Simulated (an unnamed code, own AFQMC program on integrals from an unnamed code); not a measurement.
# SiNH (triplet): AFQMC on the coupled-cluster ladder, aug-cc-pVDZ

Aim: compute SiNH (triplet) with auxiliary-field quantum Monte Carlo on the same integrals as coupled cluster, and set the energies side by side.

Program: unnamed code, Gaussian basis, and an in-house AFQMC program on its integrals; all values are calculated. Level of theory: aug-cc-pVDZ, frozen cores. These are calculated values, not measurements.

Plan: PBE (unrestricted); CCSD(T) on UHF; r2SCAN (unrestricted); PBE0 (unrestricted); B3LYP (unrestricted); wB97M-V (unrestricted); CCSDT(Q) on UHF; B2PLYP (unrestricted); CCSD(T) on UHF; CCSD(T) on UHF; PBE (unrestricted); r2SCAN (unrestricted); PBE0 (unrestricted); B3LYP (unrestricted); wB97M-V (unrestricted); B2PLYP (unrestricted); Phaseless AFQMC, CISD trial on UHF; Phaseless AFQMC, single-determinant trial on UHF; Free-projection AFQMC, CISD trial on UHF.

### 1 What is computed

The geometry is a PBE0/def2-TZVP stationary point (not a proven minimum).

3 atoms, charge 0, spin multiplicity 3.

Atoms are counted from 1 here; the program's logs count them from 0.

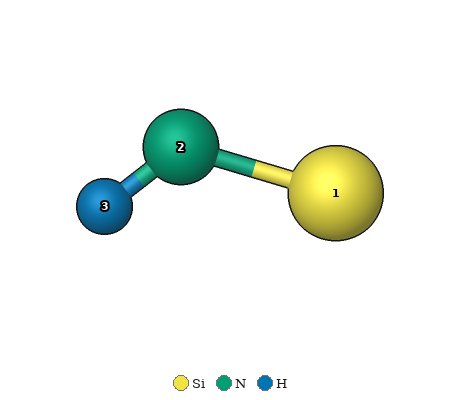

The structure; silicon yellow, nitrogen teal, hydrogen blue; atoms are numbered from 1 in the order of the file.

### 2 PBE (unrestricted)

Contents of in.yaml:

```yaml
crystal:
  periodic: [false, false, false]
  atoms:
    - {symbol: Si, position_ang: [0.000000, 0.032951, 0.605869]}
    - {symbol: N, position_ang: [0.000000, -0.113788, -1.088955]}
    - {symbol: H, position_ang: [0.000000, 0.663088, -1.749585]}
basis:
  gaussian: {orbitals: aug-cc-pVDZ}
magnetization: {spin_polarized: true, initial_magnetization: 2}
hamiltonian: {xc: {name: PBE}}
output: {orbitals: {seedname: orbitals}}
```

Started as:

```sh
> dft run in.yaml --threads 1 --pin off --events-out ev --progress --plain --max-ram 5632MiB --backend cpu
```

What it wrote:

```text
Functional definition: PBE
  name "PBE"
  cite "Perdew, Burke & Ernzerhof, Phys. Rev. Lett. 77, 3865 (1996) doi:10.1103/PhysRevLett.77.3865"
  parent pbe
  parameter kappa = 0.804
  parameter beta = 0.06672455060314922
  exchange = pbe_x(kappa = kappa, mu = beta*pi^2/3)
  correlation = pbe_c(beta = beta)
615 factors; their error is unknown
mean field evaluation 1: about -9357.5703 eV, gradient 5.8e1 eV
mean field evaluation 2: about -9205.1623 eV, gradient 1.2e2 eV
mean field evaluation 4: about -9366.9656 eV, gradient 3.2e1 eV
mean field evaluation 8: about -9374.3488 eV, gradient 1.1e-1 eV
mean field evaluation 16: about -9374.3096 eV, gradient 8.3e-4 eV
mean field evaluation 32: about -9373.8394 eV, gradient 1.8e-2 eV
mean field evaluation 64: about -9373.8208 eV, gradient 3.0e-1 eV
mean field evaluation 96: about -9373.8013 eV, gradient 3.5e-3 eV
mean field -9374.30956699 eV, -344.4995224515 hartree, gradient 5.0e-6 eV, S^2 2.004001; 12 other end points of the search recorded, 0 dependent functions left out
reference -9374.30962697 eV, -344.4995246559 hartree; 12, 10 occupied and 47, 49 virtual orbitals, 615 factors
Total energy: -9374.30962697 eV, -344.4995246559 hartree
```

Wall time 8 s (1 thread of AMD EPYC 7R13 (Zen 3), shared host); peak memory 0.73 GiB.

From the report: ⟨S²⟩ of the determinant 2.004 (pure triplet: 2.00).

### 3 CCSD(T) on UHF

Edit in.yaml of step 2 so:

```diff
@@ -9,3 +9,2 @@
 magnetization: {spin_polarized: true, initial_magnetization: 2}
-hamiltonian: {xc: {name: PBE}}
-output: {orbitals: {seedname: orbitals}}
+correlation: {method: ccsd_t, electrons: outside_noble_gas, hamiltonian_folder: ham}
```

Started as:

```sh
> dft run in.yaml --threads 1 --pin off --events-out ev --progress --plain --max-ram 16896MiB --backend cuda --devices 0, --max-vram 18GiB
```

What it wrote, shortened:

```text
Functional definition: HF
  name "HF"
  cite "Fock, Z. Phys. 61, 126 (1930) doi:10.1007/BF01340294"
  parent pbe
[...]
593 factors; integrals over basis functions are off by at most 1.0e-3 eV
[...]
mean field -9357.04162583 eV, -343.8649373186 hartree, gradient 2.2e-6 eV, S^2 2.061787; 22 other end points of the search recorded, 0 dependent functions left out
determinant -9357.04162583 eV, -343.8649373186 hartree, with singles and doubles -9363.40769528 eV, -344.0988860557 hartree
determinant -9356.96378553 eV, -343.8620767402 hartree, with singles and doubles -9363.30857694 eV, -344.0952435241 hartree
determinant -9356.94983405 eV, -343.8615640329 hartree, with singles and doubles -9363.25961534 eV, -344.0934442185 hartree
determinant -9356.90494978 eV, -343.8599145664 hartree, with singles and doubles -9363.50720577 eV, -344.1025429989 hartree
[...]
determinant -9357.04162583 eV, -343.8649373186 hartree, with singles and doubles -9363.46780474 eV, -344.1010950377 hartree
determinant -9356.96378553 eV, -343.8620767402 hartree, with singles and doubles -9363.30850891 eV, -344.0952410239 hartree
determinant -9356.94983405 eV, -343.8615640329 hartree, with singles and doubles -9363.26044791 eV, -344.0934748147 hartree
determinant -9356.90494978 eV, -343.8599145664 hartree, with singles and doubles -9363.52986469 eV, -344.1033756988 hartree
6 core orbitals not correlated: weight in the atoms' cores, before any rotation towards them, 1.000 or more for the frozen orbitals, at most 0.000 for the correlated occupied ones
reference -9356.90494978 eV, -343.8599145664 hartree; 6, 4 occupied and 47, 49 virtual orbitals, 593 factors
second order -5.67388277 eV of doubles, -0.00000000 eV of singles
cycle   1  -6.62491458 eV  change    3.3e-7 eV  update   3.2e-6
perturbative correction -0.27777973 eV, -0.0102082169 hartree
Total energy: -9363.80764409 eV, -344.1135839034 hartree
```

Run time: 13 s. Hardware: 1 × NVIDIA H100 80GB HBM3 with 1 thread of AMD EPYC 7R13 (Zen 3), shared host; peak host memory 0.84 GiB.

From the report: ⟨S²⟩ of the determinant 2.031 (pure triplet: 2.00); correlation -6.9027 eV; T1 0.061; largest double amplitude 0.05.

This run also writes the integrals to the folder ham.

### 4 r2SCAN (unrestricted)

Edit in.yaml of step 3 so:

```diff
@@ -9,2 +9,2 @@
 magnetization: {spin_polarized: true, initial_magnetization: 2}
-correlation: {method: ccsd_t, electrons: outside_noble_gas, hamiltonian_folder: ham}
+hamiltonian: {xc: {name: r2SCAN}}
```

Started as:

```sh
> dft run in.yaml --threads 1 --pin off --events-out ev --progress --plain --max-ram 5632MiB --backend cpu
```

What it wrote, shortened:

```text
Functional definition: r2SCAN
  name "r2SCAN"
  cite "Furness, Kaplan, Ning, Perdew & Sun, J. Phys. Chem. Lett. 11, 8208 (2020) doi:10.1021/acs.jpclett.0c02405"
  cite "Furness, Kaplan, Ning, Perdew & Sun, J. Phys. Chem. Lett. 11, 9248 (2020) doi:10.1021/acs.jpclett.0c03077"
  parent r2scan
[...]
615 factors; their error is unknown
[...]
mean field -9378.45267230 eV, -344.6517787635 hartree, gradient 5.7e-6 eV, S^2 2.010752; 13 other end points of the search recorded, 0 dependent functions left out
reference -9378.45270438 eV, -344.6517799425 hartree; 12, 10 occupied and 47, 49 virtual orbitals, 615 factors
Total energy: -9378.45270438 eV, -344.6517799425 hartree
```

Run time: 12 s. Hardware: 1 thread of AMD EPYC 7R13 (Zen 3), shared host; peak memory 0.73 GiB.

From the report: ⟨S²⟩ of the determinant 2.011 (pure triplet: 2.00).

### 5 PBE0 (unrestricted)

Edit in.yaml of step 4 so:

```diff
@@ -9,2 +9,3 @@
 magnetization: {spin_polarized: true, initial_magnetization: 2}
-hamiltonian: {xc: {name: r2SCAN}}
+hamiltonian: {xc: {name: PBE0}}
+output: {orbitals: {seedname: orbitals}}
```

Same command.

What it wrote:

```text
Functional definition: PBE0
  name "PBE0"
  cite "Adamo & Barone, J. Chem. Phys. 110, 6158 (1999) doi:10.1063/1.478522"
  cite "Perdew, Burke & Ernzerhof, Phys. Rev. Lett. 77, 3865 (1996) doi:10.1103/PhysRevLett.77.3865"
  parent pbe
  parameter a = 0.25
  parameter kappa = 0.804
  parameter beta = 0.06672455060314922
  exchange = (1 - a)*pbe_x(kappa = kappa, mu = beta*pi^2/3) + a*exact_x
  correlation = pbe_c(beta = beta)
630 factors; their error is unknown
mean field evaluation 1: about -9363.4984 eV, gradient 4.7e1 eV
mean field evaluation 2: about -9275.7774 eV, gradient 1.0e2 eV
mean field evaluation 4: about -9374.0077 eV, gradient 1.1e1 eV
mean field evaluation 8: about -9374.8605 eV, gradient 3.2e-1 eV
mean field evaluation 16: about -9374.9134 eV, gradient 6.0e-4 eV
mean field evaluation 32: about -9374.4661 eV, gradient 2.8e0 eV
mean field -9374.91335774 eV, -344.5217113525 hartree, gradient 9.0e-6 eV, S^2 2.007445; 2 other end points of the search recorded, 0 dependent functions left out
reference -9374.91340320 eV, -344.5217130229 hartree; 12, 10 occupied and 47, 49 virtual orbitals, 630 factors
Total energy: -9374.91340320 eV, -344.5217130229 hartree
```

Wall time 2.4 s (1 thread of AMD EPYC 7R13 (Zen 3), shared host); peak memory 0.73 GiB.

From the report: ⟨S²⟩ of the determinant 2.007 (pure triplet: 2.00).

### 6 B3LYP (unrestricted)

Edit in.yaml of step 5 so:

```diff
@@ -9,3 +9,2 @@
 magnetization: {spin_polarized: true, initial_magnetization: 2}
-hamiltonian: {xc: {name: PBE0}}
-output: {orbitals: {seedname: orbitals}}
+hamiltonian: {xc: {name: B3LYP}}
```

Launched as before.

What it wrote, shortened:

```text
Functional definition: B3LYP
  name "B3LYP"
  cite "Stephens, Devlin, Chabalowski & Frisch, J. Phys. Chem. 98, 11623 (1994) doi:10.1021/j100096a001"
  cite "Becke, Phys. Rev. A 38, 3098 (1988) doi:10.1103/PhysRevA.38.3098"
  cite "Lee, Yang & Parr, Phys. Rev. B 37, 785 (1988) doi:10.1103/PhysRevB.37.785"
  cite "Vosko, Wilk & Nusair, Can. J. Phys. 58, 1200 (1980) doi:10.1139/p80-159"
[...]
623 factors; their error is unknown
[...]
mean field -9380.55130914 eV, -344.7289022447 hartree, gradient 3.3e-6 eV, S^2 2.006256; 2 other end points of the search recorded, 0 dependent functions left out
reference -9380.55153936 eV, -344.7289107052 hartree; 12, 10 occupied and 47, 49 virtual orbitals, 623 factors
Total energy: -9380.55153936 eV, -344.7289107052 hartree
```

Run time: 2.4 s. Hardware: 1 thread of AMD EPYC 7R13 (Zen 3), shared host; peak memory 0.73 GiB.

From the report: ⟨S²⟩ of the determinant 2.006 (pure triplet: 2.00).

### 7 wB97M-V (unrestricted)

Edit in.yaml of step 6 so:

```diff
@@ -9,2 +9,3 @@
 magnetization: {spin_polarized: true, initial_magnetization: 2}
-hamiltonian: {xc: {name: B3LYP}}
+hamiltonian: {xc: {name: wB97M-V}}
+output: {orbitals: {seedname: orbitals}}
```

Same command.

What it wrote, shortened:

```text
Functional definition: wB97M-V
  name "wB97M-V"
  cite "Mardirossian & Head-Gordon, J. Chem. Phys. 144, 214110 (2016) doi:10.1063/1.4952647"
  cite "Becke, J. Chem. Phys. 107, 8554 (1997) doi:10.1063/1.475007"
  cite "Vydrov & Van Voorhis, J. Chem. Phys. 133, 244103 (2010) doi:10.1063/1.3521275"
  # Of w^i u^j: cxij and so on, Table III.
[...]
  gx(w, u) = 1 - cx + cx01*u + cx10*w
  gss(w, u) = css00 + css04*u^4 + css10*w + css20*w^2 + css43*w^4*u^3
  gos(w, u) = cos00 + cos10*w + (cos20 + cos21*u)*w^2 + (cos60 + cos61*u)*w^6
[...]
      + integral(e_c_pw_mod_opposite_spin*gos(b97_w_opposite, b97_u_opposite)) + vv10(b, c)
615 factors; their error is unknown
249 factors; integrals over basis functions are off by at most 1.3e-5 eV
[...]
mean field -9378.88288691 eV, -344.6675888586 hartree, gradient 4.7e-6 eV, S^2 2.005210; 2 other end points of the search recorded, 0 dependent functions left out
reference -9378.88294512 eV, -344.6675909981 hartree; 12, 10 occupied and 47, 49 virtual orbitals, 615 factors
Total energy: -9378.88294512 eV, -344.6675909981 hartree
```

It took 10 s on 1 thread of AMD EPYC 7R13 (Zen 3), shared host; peak memory 0.73 GiB.

From the report: ⟨S²⟩ of the determinant 2.005 (pure triplet: 2.00).

### 8 CCSDT(Q) on UHF

Edit in.yaml of step 7 so:

```diff
@@ -9,3 +9,2 @@
 magnetization: {spin_polarized: true, initial_magnetization: 2}
-hamiltonian: {xc: {name: wB97M-V}}
-output: {orbitals: {seedname: orbitals}}
+correlation: {method: ccsdt_q, electrons: outside_noble_gas}
```

Started as:

```sh
> dft run in.yaml --threads 1 --pin off --events-out ev --progress --plain --max-ram 16896MiB --backend cuda --devices 0, --max-vram 18GiB
```

What it wrote, shortened:

```text
Functional definition: HF
  name "HF"
  cite "Fock, Z. Phys. 61, 126 (1930) doi:10.1007/BF01340294"
  parent pbe
[...]
1021 factors; integrals over basis functions are off by at most 1.5e-7 eV
[...]
mean field -9357.04164808 eV, -343.8649381362 hartree, gradient 1.9e-6 eV, S^2 2.061787; 22 other end points of the search recorded, 0 dependent functions left out
determinant -9357.04164808 eV, -343.8649381362 hartree, with singles and doubles -9363.40772220 eV, -344.0988870451 hartree
determinant -9356.96380807 eV, -343.8620775688 hartree, with singles and doubles -9363.30860428 eV, -344.0952445289 hartree
determinant -9356.94985662 eV, -343.8615648623 hartree, with singles and doubles -9363.25964197 eV, -344.0934451970 hartree
determinant -9356.90497141 eV, -343.8599153615 hartree, with singles and doubles -9363.50723152 eV, -344.1025439452 hartree
[...]
determinant -9356.96380807 eV, -343.8620775688 hartree, with singles and doubles -9363.30853283 eV, -344.0952419031 hartree
determinant -9356.94985662 eV, -343.8615648623 hartree, with singles and doubles -9363.26047178 eV, -344.0934756920 hartree
determinant -9356.90497141 eV, -343.8599153615 hartree, with singles and doubles -9363.52988658 eV, -344.1033765033 hartree
6 core orbitals not correlated: weight in the atoms' cores, before any rotation towards them, 1.000 or more for the frozen orbitals, at most 0.000 for the correlated occupied ones
reference -9356.90497141 eV, -343.8599153615 hartree; 6, 4 occupied and 47, 49 virtual orbitals, 1021 factors
second order -5.67389058 eV of doubles, -0.00000000 eV of singles
cycle   1  -6.16451035 eV  change   -4.9e-1 eV  update   9.9e-2
[...]
cycle  38  -6.98961706 eV  change    5.6e-7 eV  update   3.3e-7
perturbative correction -0.04523991 eV, -0.0016625361 hartree
Total energy: -9363.93982839 eV, -344.1184415870 hartree
```

It took 26 s on 1 × NVIDIA H100 80GB HBM3 with 1 thread of AMD EPYC 7R13 (Zen 3), shared host; peak host memory 0.89 GiB.

From the report: ⟨S²⟩ of the determinant 2.031 (pure triplet: 2.00); correlation -7.0349 eV; T1 0.071; largest double amplitude 0.19.

### 9 B2PLYP (unrestricted)

Edit in.yaml of step 8 so:

```diff
@@ -9,2 +9,3 @@
 magnetization: {spin_polarized: true, initial_magnetization: 2}
-correlation: {method: ccsdt_q, electrons: outside_noble_gas}
+hamiltonian: {xc: {name: B2PLYP}}
+correlation: {electrons: outside_noble_gas}
```

Started as:

```sh
> dft run in.yaml --threads 1 --pin off --events-out ev --progress --plain --max-ram 5632MiB --backend cpu
```

What it wrote, shortened:

```text
Functional definition: B2PLYP
  name "B2PLYP"
  cite "Grimme, J. Chem. Phys. 124, 034108 (2006) doi:10.1063/1.2148954"
  cite "Becke, Phys. Rev. A 38, 3098 (1988) doi:10.1103/PhysRevA.38.3098"
  cite "Lee, Yang & Parr, Phys. Rev. B 37, 785 (1988) doi:10.1103/PhysRevB.37.785"
[...]
593 factors; integrals over basis functions are off by at most 1.0e-3 eV
[...]
mean field -9373.21896705 eV, -344.4594436432 hartree, gradient 2.4e-7 eV, S^2 2.023748; 9 other end points of the search recorded, 0 dependent functions left out
6 core orbitals not correlated: weight in the atoms' cores, before any rotation towards them, 1.000 or more for the frozen orbitals, at most 0.000 for the correlated occupied ones
reference -9373.21910936 eV, -344.4594488729 hartree; 6, 4 occupied and 47, 49 virtual orbitals, 593 factors
second order -7.14967007 eV of doubles, -0.00000000 eV of singles
Total energy: -9375.14952028 eV, -344.5303901657 hartree
```

It took 11 s on 1 thread of AMD EPYC 7R13 (Zen 3), shared host; peak memory 0.73 GiB.

From the report: ⟨S²⟩ of the determinant 2.024 (pure triplet: 2.00).

### 10 CCSD(T) on UHF

Edit in.yaml of step 9 so:

```diff
@@ -7,5 +7,4 @@
 basis:
-  gaussian: {orbitals: aug-cc-pVDZ}
+  gaussian: {orbitals: "def2-TZVPPD.json"}
 magnetization: {spin_polarized: true, initial_magnetization: 2}
-hamiltonian: {xc: {name: B2PLYP}}
-correlation: {electrons: outside_noble_gas}
+correlation: {method: ccsd_t, electrons: outside_noble_gas}
```

Started as:

```sh
> dft run in.yaml --threads 1 --pin off --events-out ev --progress --plain --max-ram 16896MiB --backend cuda --devices 0, --max-vram 18GiB
```

What it wrote, shortened:

```text
Functional definition: HF
  name "HF"
  cite "Fock, Z. Phys. 61, 126 (1930) doi:10.1007/BF01340294"
  parent pbe
[...]
608 factors; integrals over basis functions are off by at most 1.3e-3 eV
[...]
mean field -9357.71587116 eV, -343.8897153776 hartree, gradient 2.3e-6 eV, S^2 2.068782; 22 other end points of the search recorded, 0 dependent functions left out
determinant -9357.71587116 eV, -343.8897153776 hartree, with singles and doubles -9365.21908784 eV, -344.1654535044 hartree
determinant -9357.63453306 eV, -343.8867262574 hartree, with singles and doubles -9365.13407601 eV, -344.1623293773 hartree
determinant -9357.62890331 eV, -343.8865193678 hartree, with singles and doubles -9365.07969936 eV, -344.1603310725 hartree
determinant -9357.58743095 eV, -343.8849952868 hartree, with singles and doubles -9365.28652231 eV, -344.1679316757 hartree
[...]
determinant -9357.71587116 eV, -343.8897153776 hartree, with singles and doubles -9365.18837599 eV, -344.1643248650 hartree
determinant -9357.63453306 eV, -343.8867262574 hartree, with singles and doubles -9365.05900983 eV, -344.1595707461 hartree
determinant -9357.62890331 eV, -343.8865193678 hartree, with singles and doubles -9365.00705632 eV, -344.1576614898 hartree
determinant -9357.58743095 eV, -343.8849952868 hartree, with singles and doubles -9365.23633801 eV, -344.1660874367 hartree
6 core orbitals not correlated: weight in the atoms' cores, before any rotation towards them, 1.000 or more for the frozen orbitals, at most 0.000 for the correlated occupied ones
reference -9357.58743095 eV, -343.8849952868 hartree; 6, 4 occupied and 90, 92 virtual orbitals, 608 factors
second order -6.77634655 eV of doubles, -0.00000000 eV of singles
cycle   1  -7.64890566 eV  change    1.4e-6 eV  update   3.3e-6
perturbative correction -0.36787260 eV, -0.0135190685 hartree
Total energy: -9365.60420921 eV, -344.1796064538 hartree
```

Wall time 41 s (1 × NVIDIA H100 80GB HBM3 with 1 thread of AMD EPYC 7R13 (Zen 3), shared host); peak host memory 0.84 GiB.

From the report: ⟨S²⟩ of the determinant 2.035 (pure triplet: 2.00); correlation -8.0168 eV; T1 0.057; largest double amplitude 0.07.

### 11 CCSD(T) on UHF

Edit in.yaml of step 10 so:

```diff
@@ -7,3 +7,3 @@
 basis:
-  gaussian: {orbitals: "def2-TZVPPD.json"}
+  gaussian: {orbitals: "def2-QZVPPD.json"}
 magnetization: {spin_polarized: true, initial_magnetization: 2}
```

The command is unchanged.

What it wrote, shortened:

```text
Functional definition: HF
  name "HF"
  cite "Fock, Z. Phys. 61, 126 (1930) doi:10.1007/BF01340294"
  parent pbe
[...]
1016 factors; integrals over basis functions are off by at most 1.1e-3 eV
[...]
mean field -9358.00943084 eV, -343.9005034969 hartree, gradient 2.5e-6 eV, S^2 2.069926; 22 other end points of the search recorded, 0 dependent functions left out
determinant -9358.00943084 eV, -343.9005034969 hartree, with singles and doubles -9366.01005868 eV, -344.1945211467 hartree
determinant -9357.92850013 eV, -343.8975293479 hartree, with singles and doubles -9365.92983646 eV, -344.1915730348 hartree
determinant -9357.92178885 eV, -343.8972827130 hartree, with singles and doubles -9365.86942375 eV, -344.1893529087 hartree
determinant -9357.88294608 eV, -343.8958552675 hartree, with singles and doubles -9366.07313642 eV, -344.1968392111 hartree
[...]
determinant -9358.00943084 eV, -343.9005034969 hartree, with singles and doubles -9365.87812782 eV, -344.1896727773 hartree
determinant -9357.92850013 eV, -343.8975293479 hartree, with singles and doubles -9365.75456814 eV, -344.1851320427 hartree
determinant -9357.92178885 eV, -343.8972827130 hartree, with singles and doubles -9365.69796506 eV, -344.1830519178 hartree
determinant -9357.88294608 eV, -343.8958552675 hartree, with singles and doubles -9365.92411384 eV, -344.1913627323 hartree
6 core orbitals not correlated: weight in the atoms' cores, before any rotation towards them, 1.000 or more for the frozen orbitals, at most 0.000 for the correlated occupied ones
reference -9357.88294608 eV, -343.8958552675 hartree; 6, 4 occupied and 160, 162 virtual orbitals, 1016 factors
second order -7.26801768 eV of doubles, -0.00000000 eV of singles
cycle   1  -8.04116764 eV  change    1.2e-7 eV  update   3.9e-6
perturbative correction -0.40252113 eV, -0.0147923786 hartree
Total energy: -9366.32663485 eV, -344.2061551066 hartree
```

Wall time 79 s (1 × NVIDIA H100 80GB HBM3 with 1 thread of AMD EPYC 7R13 (Zen 3), shared host); peak host memory 1 GiB.

From the report: ⟨S²⟩ of the determinant 2.035 (pure triplet: 2.00); correlation -8.4437 eV; T1 0.056; largest double amplitude 0.06.

### 12 PBE (unrestricted)

Edit in.yaml of step 11 so:

```diff
@@ -7,4 +7,5 @@
 basis:
-  gaussian: {orbitals: "def2-QZVPPD.json"}
+  gaussian: {orbitals: def2-TZVPD}
 magnetization: {spin_polarized: true, initial_magnetization: 2}
-correlation: {method: ccsd_t, electrons: outside_noble_gas}
+hamiltonian: {xc: {name: PBE}}
+output: {orbitals: {seedname: orbitals}}
```

Started as:

```sh
> dft run in.yaml --threads 1 --pin off --events-out ev --progress --plain --max-ram 5632MiB --backend cpu
```

What it wrote:

```text
Functional definition: PBE
  name "PBE"
  cite "Perdew, Burke & Ernzerhof, Phys. Rev. Lett. 77, 3865 (1996) doi:10.1103/PhysRevLett.77.3865"
  parent pbe
  parameter kappa = 0.804
  parameter beta = 0.06672455060314922
  exchange = pbe_x(kappa = kappa, mu = beta*pi^2/3)
  correlation = pbe_c(beta = beta)
505 factors; their error is unknown
mean field evaluation 1: about -9359.1513 eV, gradient 5.8e1 eV
mean field evaluation 2: about -9204.6785 eV, gradient 1.2e2 eV
mean field evaluation 4: about -9369.1609 eV, gradient 2.9e1 eV
mean field evaluation 8: about -9374.9940 eV, gradient 1.4e-1 eV
mean field evaluation 16: about -9374.9883 eV, gradient 2.4e-3 eV
mean field evaluation 32: about -9374.5351 eV, gradient 1.9e-2 eV
mean field evaluation 64: about -9374.5833 eV, gradient 6.5e-1 eV
mean field evaluation 96: about -9374.7679 eV, gradient 3.7e0 eV
mean field -9374.98826977 eV, -344.5244643189 hartree, gradient 7.4e-6 eV, S^2 2.004717; 14 other end points of the search recorded, 0 dependent functions left out
reference -9374.98830228 eV, -344.5244655137 hartree; 12, 10 occupied and 77, 79 virtual orbitals, 505 factors
Total energy: -9374.98830228 eV, -344.5244655137 hartree
```

Run time: 7.5 s. Hardware: 1 thread of AMD EPYC 7R13 (Zen 3), shared host; peak memory 0.74 GiB.

From the report: ⟨S²⟩ of the determinant 2.005 (pure triplet: 2.00).

[end of part 1 of 2]
